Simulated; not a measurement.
# LiH: what the settings do to the optical spectrum, part 2 of 2

How far do the settings move the optical read-outs of LiH? The cell comes from an older database entry, whose edges can differ from later determinations, mostly by under a per cent.

DFT, PBE, plane-wave PAW, default files, scalar-relativistic, independent-particle optical response without local fields.

So far. Step 4 (Hybrid HSE06): Against “base functional on a coarse mesh, 9×9×9”: ε∞ goes from 4.37 to 3.59 and the least direct gap goes from 3.30 to 4.30 eV, at 140 times that run's time. Step 5 (Functional LDA): ε∞ goes from 4.35 to 4.84, the least direct gap goes from 3.02 to 2.66 eV, the onset goes from 3.02 to 2.66 eV and the main peak goes from 7.11 to 6.95 eV, at about the same cost.

The database entry behind the starting cell differs from later determinations by our own check (the deuteride, about 0.2 % short), so it need not match the best structure at ambient conditions.

In doubt: masses and optical values from hybrid runs of this build are listed as unsure, which bears on optical spectra.

### Step 6. Functional r2SCAN (continued)

Level of this step: DFT, r2SCAN, plane-wave PAW, default files, scalar-relativistic, independent-particle optical response without local fields.

The runs together. The Im ε by photon energy; read off at these points:

```tsv
photon energy (eV)	base run	functional r2SCAN
2.0	0	0
3.0	0.771	0
4.0	4.12	2.76
5.0	4.07	3.54
6.0	5.12	3.78
7.0	6.78	5.36
7.7	4.39	6.56
8.0	3.97	5.32
9.0	2.07	3.04
10.0	1.20	1.71
11.0	1.03	1.04
12.0	0.981	0.993
13.0	0.647	0.928
14.0	0.439	0.625
15.0	0.303	0.431
16.0	0.215	0.302
17.0	0.177	0.214
18.0	0.148	0.168
19.0	0.106	0.148
20.0	0.08	0.104
```

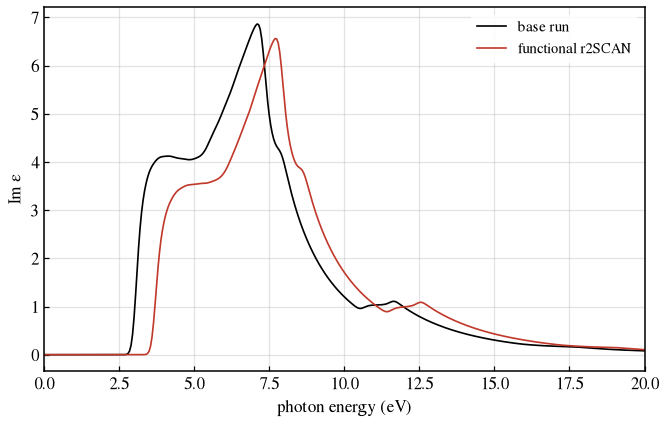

Im ε against photon energy.

ε∞ goes from 4.35 to 3.74, the least direct gap goes from 3.02 to 3.66 eV, the onset goes from 3.02 to 3.66 eV and the main peak goes from 7.11 to 7.72 eV, at 1.6 times the base run's time.

### Step 7. Static response with local fields, r2SCAN

Perturbation theory gives the static response with local fields and the functional's kernel, and it needs no empty bands.

This step: DFT, r2SCAN, plane-wave PAW, default files, scalar-relativistic, static field response by perturbation theory with local fields.

The input, input.yaml:

```yaml
crystal:
  lattice:
    - [0.0, 2.03675, 2.03675]
    - [2.03675, 0.0, 2.03675]
    - [2.03675, 2.03675, 0.0]
  atoms:
    - { symbol: Li, position: [0.0, 0.0, 0.0] }
    - { symbol: H, position: [0.5, 0.5, 0.5] }
kpoints:
  mp_grid: { grid: [9, 9, 9] }
scf:
  occupations: { method: fixed }
hamiltonian:
  xc: r2scan
  pseudopotentials: { kind: paw }
dielectric: {}
```

Started as:

```console
$ dft run input.yaml --threads 4 --pin off --max-ram 8192MiB --backend cpu --events-out ev --progress --plain --runs-dir out
```

Numbers of over 12 decimals in the logs are rounded to 6 here.

The program printed:

```text
[...]
Crystal: 2 atoms, lattice volume = 16.898 Å³
Basis set: ecut = 500 eV, 411 PW (Γ), exchange–correlation on 96×96×96 points (64 copies of the dense FFT grid, shifted against one another)
Bands: 6, of which v1, the nominal top of the filled ones, is band 2 counted from 1 (1 counted from 0)
[...]
k-points: 75 of 729 (irreducible under 8 space group operations, time reversal used)
[...]
SCF 1 converged in 8 iterations: F = -222.011639 eV  dr2 = 4.85e-11
[...]
DFPT response loops at Γ: preconditioner auto → none (the input reference at scf.mixing.eps_inf says where Resta's filter doesn't serve); β = 0.50; Broyden in place of MSR1
[...]
Bands: 3, of which v1, the nominal top of the filled ones, is band 2 counted from 1 (1 counted from 0)
k-points: 110 of 1000 (irreducible under 12 space group operations)
[...]
SCF 1 converged in 3 iterations: F = -222.013050 eV  dr2 = 3.36e-10
[...]
SCF converged after 8 iterations
Free energy (F): -222.011639 eV
[...]
Fermi energy:    0.138446 eV
[...]
ε∞ (high-frequency dielectric tensor):
[...]
solved inside a basis spanned on kpoints, on 10×10×10 k-points, its susceptibility summed on 14×14×14: ε∞ is read to err by 1.0e-2, Z* by 5.4e-3 e (field_mesh: kpoints solves on kpoints); Z* is corrected for what the basis lacks
```

Wall time 6.6 s (4 threads of Arm Neoverse V1, shared host); peak memory 0.45 GiB; 23 s of CPU time.

Read-outs, printed or worked out from the files:

| Property | Result |
| --- | --- |
| electronic dielectric constant ε∞, mean over x, y and z (by symmetry where fewer were run) | 3.825 |

ε∞ with local fields:

```
3.82 0.00 0.00
0.00 3.82 0.00
0.00 0.00 3.82
```

Diagonal elements. Born, by row:

```tsv
atom	Z*xx (e)	Z*yy (e)	Z*zz (e)
Li1	1.008	1.008	1.008
H2	-1.008	-1.008	-1.008
```

The ε∞ with local fields is isotropic, 3.82.

### Step 8. Cost and result

Missteps, static runs and runs along another axis are left out of this table.

Times are for 4 threads of Arm Neoverse V1, shared host. Results by setting:

```tsv
no.	run	electronic dielectric constant ε∞, mean over x, y and z (by symmetry where fewer were run)	least direct gap on the mesh (eV)	time	memory (GiB)
1	spectrum	4.350	3.020	1.6 s	0.43
2	base functional on a coarse mesh, 9×9×9 (k not converged)	4.368	3.300	0.78 s	0.24
3	hybrid HSE06 (k not converged)	3.589	4.296	1.8 min	0.55
4	functional LDA	4.838	2.656	1.7 s	0.43
5	functional r2SCAN	3.745	3.659	2.6 s	0.44
```

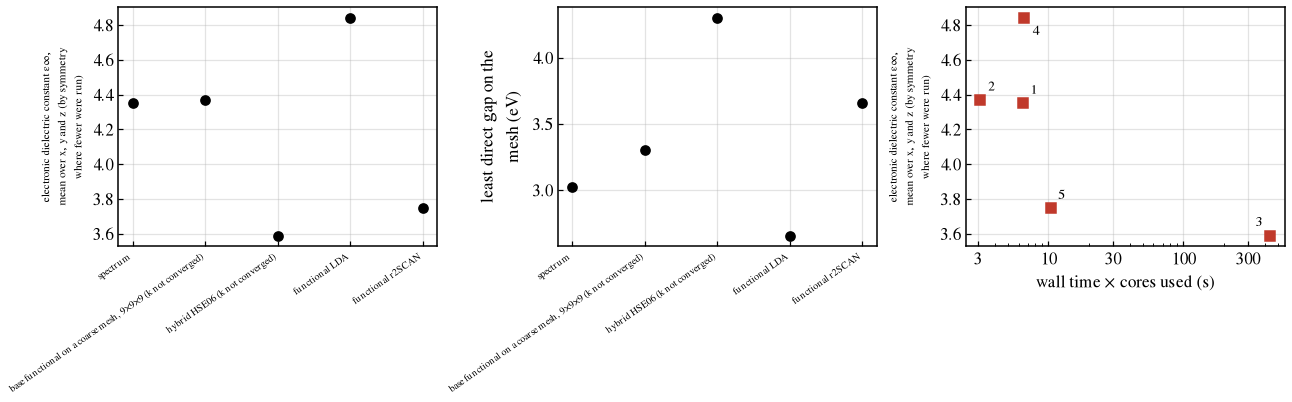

The series as plots; the last panel sets the first result against cost, with the runs numbered as in the table.

### Step 9. What came out

| Property | Result |
| --- | --- |
| electronic dielectric constant ε∞, mean over x, y and z (by symmetry where fewer were run) (independent particles) | 4.35 |
| absorption onset, first axis (α over 10⁴ cm⁻¹, or the direct gap if that lies higher) | 3.02 eV |
| main peak of Im epsilon, first axis | 7.11 eV |
| centre of weight of the strongest loss peak in the window, first axis | 14.9 eV |
| photocurrent from vertical transitions in a film 500 nm thick on a perfect mirror (two passes), AM1.5G, no front reflection, all carriers collected | 1.76 mA/cm² |
| electronic dielectric constant ε∞, mean over x, y and z (by symmetry where fewer were run) (static response with local fields, r2SCAN) | 3.82 |

**Reading.** ε∞ moves most in “hybrid HSE06, against base functional on a coarse mesh, 9×9×9” (-18 %), “functional r2SCAN” (-14 %) and “functional LDA” (+11 %). Lines 0.15 eV wide carry a tail of absorption under the direct gap, past the threshold already at 2.89 eV. Across the runs of step 8 the electronic dielectric constant ε∞, mean over x, y and z (by symmetry where fewer were run) runs from 3.59 (hybrid HSE06 (k not converged)) to 4.84 (functional LDA), while the wall time spans a factor of 140. In the base spectrum excitons and phonon-assisted transitions are missing, and so are local fields; PBE gaps are as a rule too small, which pulls the onset down and ε∞ up. In the base run ε includes the program's bounded estimate of what the bands above those summed add.

[Logs are printed without paths, hosts, clocks, repeated set-up lines and the standing remarks that a program may print on its own settings, such as how far it seeks lower states.]

[Hosts, paths, dates, database ids (printed as entryN), source tags and the programs' standing remarks are cut or masked in the printed files.]
